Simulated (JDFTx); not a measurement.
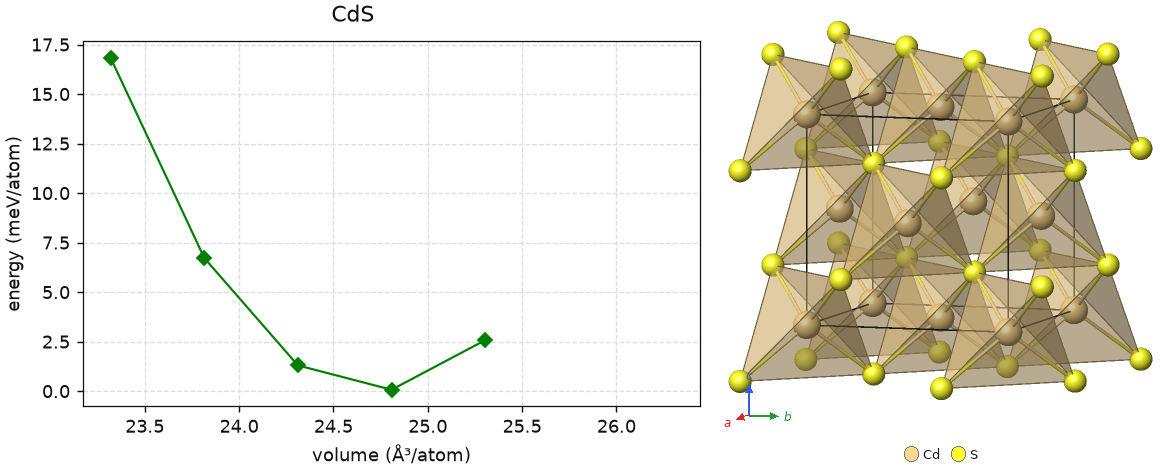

The figure shows the energy against volume for CdS, space group F-43m (No. 216). The conventional cell is drawn beside the plot.

The given structure:
```yaml
crystal:
  lattice:
    - [0.00000, 2.91650, 2.91650]
    - [2.91650, 0.00000, 2.91650]
    - [2.91650, 2.91650, 0.00000]
  atoms:
    - { symbol: Cd, position: [0.00000, 0.00000, 0.00000] }
    - { symbol: S, position: [0.75000, 0.75000, 0.75000] }
```

Method: plane-wave DFT, no spin polarisation; energies at scaled volumes of the given cell, shape and fractions fixed, counted from the fit's minimum, third-order Birch-Murnaghan fit (JDFTx 1.7.0 (patched build)). Level: PBEsol.

- k mesh: 8×8×8
- occupations: Fermi–Dirac
- smearing width: 0.05 eV
- potentials: PseudoDojo SR PBEsol 0.4.1 standard
- wave cutoff: 1388 eV
- density cutoff: 11100 eV

The points at volume 25.80 Å³/atom and 26.30 Å³/atom are left out of the plot. What values does the calculation give there?

```
volume (Å³/atom)  energy (meV/atom)
           25.80               8.42
           26.30              17.26
```
